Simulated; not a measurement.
# BN: S on a N site, part 3 of 4

What does S on a N site do to the electrons of BN? The defect is relaxed in a supercell and its densities are compared with the perfect crystal's.

DFT PBE, scalar-relativistic, plane waves, PAW.

## 4. The neutral defect

Input file input.yaml:

```yaml
crystal:
  lattice:
    - [0.0, 5.439003, 5.439003]
    - [5.439003, 0.0, 5.439003]
    - [5.439003, 5.439003, 0.0]
  atoms:
    - { symbol: B, position: [-0.0007554208, 9.99755e-05, 0.0001871178] }
    - { symbol: B, position: [-0.0013947574, -0.0013246645, 0.3347023416] }
    - { symbol: B, position: [-0.0013976756, -0.0013222552, 0.6677477742] }
    - { symbol: B, position: [-0.0013911838, 0.3346831802, -0.0012964626] }
    - { symbol: B, position: [-0.0350136335, 0.3448533034, 0.3449902893], spin: 0.2 }
    - { symbol: B, position: [-0.001344313, 0.3346719074, 0.66769777] }
    - { symbol: B, position: [-0.0013616541, 0.6676775912, -0.001243253] }
    - { symbol: B, position: [-0.0013296839, 0.6676684754, 0.3346539612] }
    - { symbol: B, position: [-0.0003146965, 0.6666336935, 0.6666913592] }
    - { symbol: B, position: [0.3344675965, -0.0011800079, -0.0011807364] }
    - { symbol: B, position: [0.3437197266, -0.0328095678, 0.3444436453], spin: 0.2 }
    - { symbol: B, position: [0.3344496377, -0.0011524193, 0.6675921564] }
    - { symbol: B, position: [0.3436672749, 0.3443265031, -0.0326389554], spin: 0.2 }
    - { symbol: B, position: [0.3437083322, 0.3442969903, 0.3442396162], spin: 0.2 }
    - { symbol: B, position: [0.3332227109, 0.3331987581, 0.6666297912] }
    - { symbol: B, position: [0.334427202, 0.667591419, -0.0011515404] }
    - { symbol: B, position: [0.3332913362, 0.6666033305, 0.3332711712] }
    - { symbol: B, position: [0.3333173221, 0.6665743162, 0.6665574969] }
    - { symbol: B, position: [0.667149521, -0.0008989458, -0.0009081272] }
    - { symbol: B, position: [0.6671740731, -0.0009255925, 0.3343936863] }
    - { symbol: B, position: [0.6661067804, 6.72384e-05, 0.6667778104] }
    - { symbol: B, position: [0.6671751833, 0.3343882101, -0.0009220223] }
    - { symbol: B, position: [0.6662676746, 0.3338305589, 0.3338362161] }
    - { symbol: B, position: [0.6662314511, 0.3338384755, 0.6658033598] }
    - { symbol: B, position: [0.6661300507, 0.6667358703, 9.39171e-05] }
    - { symbol: B, position: [0.6661753426, 0.6657588513, 0.3338969165] }
    - { symbol: B, position: [0.6661243268, 0.6667360821, 0.6667682792] }
    - { symbol: S, position: [0.249249707, 0.2500667555, 0.2501390275], spin: 0.2 }
    - { symbol: "N", position: [0.2500143036, 0.2502826288, 0.5872568838] }
    - { symbol: "N", position: [0.2500344574, 0.2502897461, 0.9120740522] }
    - { symbol: "N", position: [0.2500265421, 0.5872484859, 0.2503183318] }
    - { symbol: "N", position: [0.2495363597, 0.5833619147, 0.5833987948] }
    - { symbol: "N", position: [0.2500379743, 0.5872708282, 0.9121095163] }
    - { symbol: "N", position: [0.250031162, 0.9120774985, 0.2502987812] }
    - { symbol: "N", position: [0.2500254429, 0.9120749739, 0.5873215291] }
    - { symbol: "N", position: [0.2497830669, 0.9166284101, 0.916657511] }
    - { symbol: "N", position: [0.5867685792, 0.2504326605, 0.2504622545] }
    - { symbol: "N", position: [0.5829594072, 0.2498188199, 0.5834589862] }
    - { symbol: "N", position: [0.5867709457, 0.25043661, 0.9120623398] }
    - { symbol: "N", position: [0.5829680825, 0.5834252539, 0.2498495237] }
    - { symbol: "N", position: [0.5829667064, 0.5834218812, 0.5834724909] }
    - { symbol: "N", position: [0.5831264567, 0.5834428517, 0.9165780818] }
    - { symbol: "N", position: [0.5867771593, 0.9120142103, 0.2504751965] }
    - { symbol: "N", position: [0.5831275071, 0.9165466918, 0.5834728347] }
    - { symbol: "N", position: [0.5831274784, 0.9165487647, 0.9165754885] }
    - { symbol: "N", position: [0.9117474334, 0.2502962323, 0.2503112703] }
    - { symbol: "N", position: [0.9117287613, 0.2502928277, 0.5873828358] }
    - { symbol: "N", position: [0.9161704194, 0.2502186034, 0.9166663393] }
    - { symbol: "N", position: [0.9117505675, 0.5873125991, 0.2503369571] }
    - { symbol: "N", position: [0.9161708565, 0.5835104377, 0.5835438407] }
    - { symbol: "N", position: [0.916170373, 0.583514759, 0.9164986986] }
    - { symbol: "N", position: [0.9161734208, 0.9166332431, 0.2502495706] }
    - { symbol: "N", position: [0.916159593, 0.9164611283, 0.5835576476] }
    - { symbol: "N", position: [0.9161692723, 0.9166318996, 0.916674935] }
magnetization:
  spin_polarized: true
basis:
  ecutwfc: 420
  fft_grid_basis: typed
kpoints:
  mp_grid: { grid: [2, 2, 2] }
hamiltonian:
  xc: pbe
  pseudopotentials: { kind: paw }
scf:
  occupations: { method: gaussian, width: 0.05 }
output:
  forces: true
  stress: false
  eigenvalues: true
  bader: true
  write_density: true
  volumetric_format: npy
  populations: true
```

Launch:

```sh
$ dft run input.yaml --threads 4 --pin off --max-ram 10240MiB --backend cpu --events-out ev --progress --plain --runs-dir out
```

What it wrote:

```text
Warning: RAYON_NUM_THREADS=4 ignored (pool sized by the plan → 4); use --threads N
Engine: dft, x86_64-unknown-linux-gnu
Pseudopotentials: kind: paw
Pseudopotential: B, paw, valence charge 3, recommended cutoff 420 eV (normal), B.paw
Pseudopotential: S, paw, valence charge 6, recommended cutoff 420 eV (normal), S.paw
Pseudopotential: N, paw, valence charge 5, recommended cutoff 420 eV (normal), N.paw
Functional definition: PBE
  parameter kappa = 0.804
  parameter beta = 0.06672455060314922
  exchange = pbe_x(kappa = kappa, mu = beta*pi^2/3)
  correlation = pbe_c(beta = beta)
Crystal: 54 atoms, lattice volume = 321.801 Å³
Basis set: ecut = 420 eV, 6231 PW (Γ), exchange–correlation on 108×108×108 points (8 copies of the dense FFT grid, shifted against one another)
Bands: 163, of which v1, the nominal top of the filled ones, is band 109 counted from 1 (108 counted from 0)
Symmetry: 1 space group operations
Space group: P1 (ITA 1), of the structure as read, at distance tolerance 6.9e-5 Å
Magnetic group: BNS 1.1 (UNI 1), of the structure as read, at distance tolerance 6.9e-5 Å
k-points: 8
Non-local potential: B, projectors of the file, l = 0: 2, l = 1: 2, l = 2: 1
Non-local potential: S, projectors of the file, l = 0: 2, l = 1: 2, l = 2: 2
Non-local potential: N, projectors of the file, l = 0: 2, l = 1: 2, l = 2: 1
PAW form: soft (Blöchl's): semilocal exchange-correlation on the pseudo side does not see the compensation charge
PAW one-centre angular grid: B, 110 points (default); XC on 64 Gauss nodes
PAW one-centre angular grid: S, 110 points (default); XC on 64 Gauss nodes
PAW one-centre angular grid: N, 110 points (default); XC on 64 Gauss nodes
Initial density: superposition of atomic densities (chi_scale 0.1, normalization cell, long waves kept (reshape's long-wave potential 0.16 eV rms))
Starting moments: Σ|m| = 1 μB on 5 of 54 sites
Initial wavefunctions: pseudopotential atomic-orbital guess
Functional: x = pbe(κ = 0.804, μ = 0.2195149727645171), c = pbe(β = 0.06672455060314922)
SCF iter   1: F=—  HF=-15168.911093 eV  |F-HF|=—  |Δ(HF+E_count)|=         —  Δρ=7.17e-2 (↑7.10e-2 ↓7.17e-2)  dr2=5.30e1  dr2_m=3.46e-2  M=0.171 μB ∫|m|=0.250 μB  β_m=0.30  ethr=3.10e-3  ⟨swp⟩=6.0  Hψ=10744  notcnv=0  defer=347
preconditioner: auto → Resta (q_TF=auto, 2.555 Å⁻¹)  ε∞=3.9  [insulator: Δε(μ)=0.072 eV  Ē_g=17.984 eV  σ=0.050 eV  W_gap=0.57  n_scr=88 (ndim 8)  ℏωp=30.5 eV  f_vac=0.000  D(μ)=4.27/eV (n_scr^D=14)  ε∞_Penn≈3.9]
spin=Collinear: Resta preconditioning applied to the charge; magnetization (m = ρ↑ − ρ↓) channel mixes plain (no charge-response kernel on spin).
SCF iter   2: F=—  HF=-15157.488960 eV  |F-HF|=—  |Δ(HF+E_count)|=    1.14e1  Δρ=4.51e-2 (↑4.45e-2 ↓4.51e-2)  dr2=1.97e1  dr2_m=1.81e-2  M=0.149 μB ∫|m|=0.216 μB  β_m=0.30  ethr=3.10e-3  ⟨swp⟩=2.4  Hψ=4670  notcnv=0  defer=751
SCF iter   3: F=—  HF=-15151.921452 eV  |F-HF|=—  |Δ(HF+E_count)|=    5.57e0  Δρ=1.96e-2 (↑1.92e-2 ↓1.96e-2)  dr2=2.82e0  dr2_m=9.45e-3  M=0.133 μB ∫|m|=0.189 μB  β_m=0.30  ethr=3.10e-3  ⟨swp⟩=2.9  Hψ=3783  notcnv=0  defer=751
[... 5 lines left out ...]
spin-set hold released at iteration 7 (site moments contracting): the magnetisation degrees of freedom join the quasi-Newton model from the next iteration; the mixer history was flushed
[... 4 lines left out ...]
SCF iter  12: F=—  HF=-15151.422264 eV  |F-HF|=—  |Δ(HF+E_count)|=   6.43e-7  Δρ=3.77e-6 (↑3.62e-6 ↓3.77e-6)  dr2=2.30e-8  dr2_m=3.42e-8  M=0.001 μB ∫|m|=0.001 μB  β_m=0.96  ethr=4.61e-11  ⟨swp⟩=16.1  Hψ=17682  notcnv=0
SCF iter  13: F=—  HF=-15151.422264 eV  |F-HF|=—  |Δ(HF+E_count)|=   1.23e-7  Δρ=9.57e-7 (↑8.28e-7 ↓9.57e-7)  dr2=4.11e-9  dr2_m=1.67e-9  M=0.000 μB ∫|m|=0.000 μB  β_m=0.91  ethr=1.06e-11  ⟨swp⟩=4.6  Hψ=7509  notcnv=0
SCF iter  14: F=-15151.422264 eV  HF=-15151.422264 eV  |F-HF|=2.02e-10  |Δ(HF+E_count)|=   5.32e-9  Δρ=2.98e-7 (↑2.46e-7 ↓2.98e-7)  dr2=1.82e-10  dr2_m=1.69e-10  M=0.000 μB ∫|m|=0.000 μB  ethr=1.89e-12  ⟨swp⟩=3.2  Hψ=6130  notcnv=0
SCF 1 converged in 14 iterations: F = -15151.422264 eV  dr2 = 1.82e-10
WARN: the starting moments were not kept: the SCF closed with an absolute magnetisation of 6.6e-5 μB, where they sum to 1 μB in size (5 sites). That is at most 0.1 of that sum. Measured as dr2_m measures the in/out step, that magnetisation stands 1.2e-10 eV from none, at or under the dr2_threshold of 1.0e-7 eV: it is no larger than a step whose dr2_m would equal this threshold. The system may hold no moment; this SCF shows only that its start led to no more than that. To try another start: raise the starting moments (crystal.atoms[].spin, magnetization.per_species, magnetization.initial_magnetization, or on a non-collinear deck that types none of these the spinor_matrix: blocks that start its atoms; where the total moment is fixed, keep their sum and leave initial_magnetization as it is; typed ones take the place of any that the run laid by itself, positive ones on a crystal's lanthanoids without a Hubbard term where scf.initial_density.shell_occupations: [] is typed) or, if the notice of its spin-set hold's release reads "site moments contracting" or "site moments show no strong build", lengthen the hold (scf.mixing.spin_hold: { on: { confirm: 4 } }). Each may lead to a state that holds a moment. A second SCF, from the converged charge density, with the starting moments and any scf.initial_density.shell_occupations laid on it anew, would have followed, and was not run: the deck does not ask for one (magnetization.retry_lost_moments is false, the default). To let it run, set magnetization.retry_lost_moments: true and run the deck again, where that key's refused combinations let it; where memory then withholds it, that run's warning says so.
SCF converged after 14 iterations
Magnetization: 0.0000 μB (108.5000 up, 108.5000 down)
Absolute magnetization: 0.0001 μB (∫|ρ↑−ρ↓|, with the PAW one-centre terms)
Spin contamination: 0.0000 ħ² per cell (⟨S²⟩ above its minimum at these occupations)
Per-site moments (μB) at R_I (Å): [(4.612887110991607e-8, 0.6478126825565891), (-2.872491280409749e-8, 0.6447119147344432), (-2.5956503562733362e-8, 0.6446967535334323), (-2.2090233751254038e-8, 0.644650459176958), (2.4088100523646834e-6, 0.632503169228891), (-1.871158843854102e-8, 0.6446679932761267), (-1.4012773831685127e-8, 0.6447981789335032), (-1.3379843227171802e-8, 0.6448008181191816), (-2.4937780955620448e-8, 0.6471122330768888), (2.4712336590009562e-8, 0.6442057524569553), (-7.486189011984418e-7, 0.633212188608868), (2.3202631628041394e-8, 0.6442518942263539), (-6.45160809370566e-7, 0.6333483061462327), (-5.965564218931425e-7, 0.633337571300164), (-1.5908150297109587e-7, 0.6359021600625664), (6.853956374325789e-9, 0.6443076131435048), (-1.6694197381528662e-7, 0.6359831033055922), (-1.6966934427446516e-7, 0.6360522075548145), (-2.4869625502857563e-7, 0.6451362158231408), (-2.5255297699347215e-7, 0.6450835829006316), (8.450251075091695e-8, 0.647024773903621), (-2.7311770156799623e-7, 0.645073293809311), (1.583139533706991e-7, 0.6360266804867913), (1.5649514853592426e-7, 0.6360723809746925), (8.756572414545527e-8, 0.6470351859982778), (1.52798448642829e-7, 0.636274220173001), (8.969266793230083e-8, 0.6470662901887929), (7.220067737402882e-7, 0.7325854926122848), (1.5178897177509307e-7, 0.6335258009786364), (1.6244466296608516e-7, 0.6333701516650183), (1.1387782877521907e-7, 0.633337571300164), (1.2259677676800093e-6, 0.6472824169671288), (1.0684046633362516e-7, 0.6333483061462327), (1.338098246697476e-7, 0.6333964251748766), (1.1718631430383971e-7, 0.633212188608868), (6.319091427191487e-7, 0.6451890209873413), (1.1610738495355547e-6, 0.6336071201030317), (-2.8333718927381723e-7, 0.6466967438652931), (1.1603185137461012e-6, 0.6337599876112769), (-2.5866714396179616e-7, 0.6466072887998167), (-2.418698271099282e-7, 0.6465743129914641), (-2.3520727145128026e-8, 0.6443076131435048), (1.1456323366318197e-6, 0.6336738557276776), (-3.3464483585898936e-8, 0.6442518942263539), (-3.651801735568019e-8, 0.6442057524569553), (-3.946245358720274e-8, 0.6327305186785186), (-5.619293188605483e-8, 0.632503169228891), (-1.1961673798615787e-7, 0.6449358266867465), (-7.260121415855129e-8, 0.6326893574268887), (6.344608651234554e-8, 0.6446679932761267), (6.259552943220176e-8, 0.644650459176958), (-9.99088735079411e-8, 0.6449007438418985), (6.352406453410356e-8, 0.6446967535334323), (-8.85465185508346e-8, 0.6449018915441623)]
Free energy (F): -15151.422264 eV
Harris-Foulkes:  -15151.422264 eV  (|F-HF|=2.02e-10)
Internal energy: -15151.415651 eV  (E = F + TS)
E sigma→0 (E₀):  -15151.418958 eV
Entropy (-TS):   -0.006613 eV (-0.122 meV/atom)
Fermi energy:    16.471587 eV
--- Per-component energies (eV) ---
  E_band       = 765.217187
  E_kinetic    = 5009.478700
  E_local      = -4615.670547  (includes V_loc(G=0)·N_el)
  E_nonlocal   = 1513.322533
  E_hartree    = 1304.565712
  E_xc         = -2567.652905
  E_vxc        = -3159.401566  (∫ρ·V_xc dr)
  E_paw        = -6047.291898  (= ΣΔE_a)
  E_vpaw       = -591.645656  (= ΣTr[D̂ρ^β])
  E_aug_tail   = 0.002657  (compensation charges beyond the density's cutoff)
  E_ewald      = -9748.169904
  E_smearing   = -0.006613  (= −TS)
  E_closure    = -0.000000  (closes the sum)
  Σ components = -15151.422264   (vs F -15151.422264, Δ=0.00e0)
--- Forces (eV/Å), atoms counted from 1 ---
  atom   1  B      0.00380733    -0.00394488     0.00016660
  atom   2  B     -0.00058963     0.00142494    -0.00012012
  atom   3  B     -0.00094500     0.00128556    -0.00090595
  atom   4  B     -0.00272397    -0.00088701     0.00217887
  atom   5  B      0.00441738    -0.02037568    -0.01133062
  atom   6  B      0.00488496    -0.00021849    -0.00446943
  atom   7  B     -0.00331229    -0.00548507     0.00201167
  atom   8  B      0.00693499    -0.00048492    -0.00093093
  atom   9  B      0.00250724     0.00001126     0.00071665
  atom  10  B     -0.00138983     0.00126436     0.00122285
  atom  11  B     -0.00501347    -0.00782381    -0.00056136
  atom  12  B     -0.00163684     0.00544654    -0.00115259
  atom  13  B     -0.00424632    -0.00064761     0.00017671
  atom  14  B      0.00906817     0.00483091    -0.00739320
  atom  15  B     -0.00387587     0.00149102     0.00289203
  atom  16  B     -0.00189781     0.00374837     0.00227513
  atom  17  B     -0.00611034    -0.00600849    -0.00068052
  atom  18  B      0.00626383     0.00191190    -0.00061251
  atom  19  B     -0.00131130     0.00288237    -0.00161653
  atom  20  B     -0.00012534    -0.00186767    -0.00049790
  atom  21  B     -0.00028948    -0.00165372    -0.00181476
  atom  22  B     -0.00014679     0.00148289    -0.00452498
  atom  23  B      0.00837131     0.00355617     0.00328219
  atom  24  B     -0.00570746    -0.00909547     0.00533072
  atom  25  B      0.00070363    -0.00259763    -0.00333959
  atom  26  B     -0.00816936     0.00807239    -0.00622650
  atom  27  B      0.00130063    -0.00080430    -0.00311997
  atom  28  S      0.00697529     0.00620236     0.00655371
  atom  29  N     -0.00250765     0.00188826     0.00671895
  atom  30  N      0.00353743     0.00269609    -0.00139771
  atom  31  N     -0.00345145     0.00213856     0.00613917
  atom  32  N     -0.00144262     0.00360592     0.00240977
  atom  33  N     -0.00357048     0.00045606    -0.00107604
  atom  34  N      0.00283118     0.00503995     0.00052940
  atom  35  N     -0.00313668    -0.00040516     0.00019553
  atom  36  N     -0.00200113    -0.00072410     0.00130994
  atom  37  N     -0.00332241    -0.00127103     0.00376875
  atom  38  N      0.00408557    -0.00161552     0.00238100
  atom  39  N      0.00176515    -0.00286975    -0.00019892
  atom  40  N      0.00374005     0.00317388    -0.00093771
  atom  41  N     -0.00161481    -0.00183274    -0.00064327
  atom  42  N      0.00040484    -0.00067325    -0.00015919
  atom  43  N      0.00155335    -0.00138556     0.00050961
  atom  44  N     -0.00014868    -0.00161308     0.00123964
  atom  45  N      0.00191070     0.00093676     0.00170901
  atom  46  N      0.00160826     0.00483463     0.00054985
  atom  47  N     -0.00232070     0.00299624     0.00182932
  atom  48  N     -0.00087052    -0.00068692     0.00216441
  atom  49  N     -0.00039982     0.00236918    -0.00119258
  atom  50  N     -0.00281721    -0.00135776     0.00145218
  atom  51  N      0.00061515     0.00170893     0.00085296
  atom  52  N     -0.00058393     0.00215795    -0.00299549
  atom  53  N     -0.00145687    -0.00062454     0.00084141
  atom  54  N     -0.00015157    -0.00065804    -0.00350843
  max |Σ_I F_I| component: 1.25e-6 eV/Å
--- Band table (eV; the first three rows and the last of 16) ---
[... 4 lines left out ...]
--- Löwdin populations: 54 sites ---
  site symbol       q [e]    m [muB]
     0      B      2.6962     0.0000
     1      B      2.6970    -0.0000
     2      B      2.6969    -0.0000
     3      B      2.6970    -0.0000
     4      B      2.8932     0.0000
     5      B      2.6970    -0.0000
     6      B      2.6970    -0.0000
     7      B      2.6970    -0.0000
     8      B      2.6960    -0.0000
     9      B      2.6972     0.0000
    10      B      2.8881    -0.0000
    11      B      2.6971     0.0000
    12      B      2.8879    -0.0000
    13      B      2.8877    -0.0000
    14      B      2.7035    -0.0000
    15      B      2.6971    -0.0000
    16      B      2.7035    -0.0000
    17      B      2.7034    -0.0000
    18      B      2.6973    -0.0000
    19      B      2.6973    -0.0000
    20      B      2.6952     0.0000
    21      B      2.6972    -0.0000
    22      B      2.7036     0.0000
    23      B      2.7036     0.0000
    24      B      2.6952     0.0000
    25      B      2.7036     0.0000
    26      B      2.6951     0.0000
    27      S      5.1088     0.0000
    28      N      5.2799     0.0000
    29      N      5.2799     0.0000
    30      N      5.2801     0.0000
    31      N      5.2933     0.0000
    32      N      5.2801    -0.0000
    33      N      5.2801     0.0000
    34      N      5.2801     0.0000
    35      N      5.2842     0.0000
    36      N      5.2832     0.0000
    37      N      5.2882    -0.0000
    38      N      5.2833     0.0000
    39      N      5.2878    -0.0000
    40      N      5.2877    -0.0000
    41      N      5.2831    -0.0000
    42      N      5.2834     0.0000
    43      N      5.2831    -0.0000
    44      N      5.2831    -0.0000
    45      N      5.2822     0.0000
    46      N      5.2822    -0.0000
    47      N      5.2812    -0.0000
    48      N      5.2825    -0.0000
    49      N      5.2835     0.0000
    50      N      5.2835     0.0000
    51      N      5.2810    -0.0000
    52      N      5.2835     0.0000
    53      N      5.2809    -0.0000
  spilling = 0.004191 (of n_electrons = 217.000000)
--- Bader charges: 54 sites ---
  site symbol  charge [e]  shift [e]    m [muB]
     0      B      2.1523     0.0002     0.0000
     1      B      2.1531     0.0003     0.0000
     2      B      2.1531     0.0003     0.0000
     3      B      2.1531     0.0003     0.0000
     4      B      2.0838     0.0001     0.0000
     5      B      2.1531     0.0003     0.0000
     6      B      2.1531     0.0003     0.0000
     7      B      2.1531     0.0003     0.0000
     8      B      2.1560     0.0002     0.0000
     9      B      2.1534     0.0003     0.0000
    10      B      2.0927     0.0002     0.0000
    11      B      2.1534     0.0003     0.0000
    12      B      2.0932     0.0002     0.0000
    13      B      2.0933     0.0002     0.0000
    14      B      2.1617     0.0003     0.0000
    15      B      2.1534     0.0003     0.0000
    16      B      2.1617     0.0003     0.0000
    17      B      2.1617     0.0003     0.0000
    18      B      2.1534     0.0003     0.0000
    19      B      2.1535     0.0003     0.0000
    20      B      2.1556     0.0002     0.0000
    21      B      2.1535     0.0003     0.0000
    22      B      2.1606     0.0003     0.0000
    23      B      2.1606     0.0003     0.0000
    24      B      2.1556     0.0002     0.0000
    25      B      2.1605     0.0003     0.0000
    26      B      2.1556     0.0002     0.0000
    27      S     -1.4199     0.0004     0.0000
    28      N     -2.1741     0.0003     0.0000
    29      N     -2.1743     0.0003     0.0000
    30      N     -2.1740     0.0003     0.0000
    31      N     -2.1656     0.0003     0.0000
    32      N     -2.1740     0.0003     0.0000
    33      N     -2.1741     0.0003     0.0000
    34      N     -2.1743     0.0003     0.0000
    35      N     -2.1717     0.0003     0.0000
    36      N     -2.1712     0.0003     0.0000
    37      N     -2.1726     0.0002     0.0000
    38      N     -2.1712     0.0003     0.0000
    39      N     -2.1732     0.0002     0.0000
    40      N     -2.1733     0.0002     0.0000
    41      N     -2.1768     0.0003     0.0000
    42      N     -2.1713     0.0003     0.0000
    43      N     -2.1768     0.0003     0.0000
    44      N     -2.1769     0.0003     0.0000
    45      N     -2.1753     0.0003     0.0000
    46      N     -2.1755     0.0003     0.0000
    47      N     -2.1746     0.0003     0.0000
    48      N     -2.1752     0.0003     0.0000
    49      N     -2.1762     0.0003     0.0000
    50      N     -2.1761     0.0003     0.0000
    51      N     -2.1749     0.0003     0.0000
    52      N     -2.1761     0.0003     0.0000
    53      N     -2.1749     0.0003     0.0000
  estimated error of the sums over rays = 4.7e-4 e
```

It took 5.4 min on 4 threads of AMD EPYC 7R43 (Zen 3), shared host; peak memory 1.7 GiB.

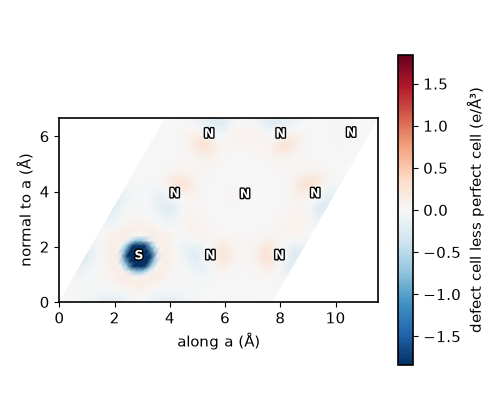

Density of the defect cell less that of the perfect one in a lattice plane of the grid's cell (edges 7.69 and 7.69 Å, at 0.250 of the third edge), which holds S and N; moved atoms show as pairs of gain and loss.

(Part 3 of 4 ends here.)
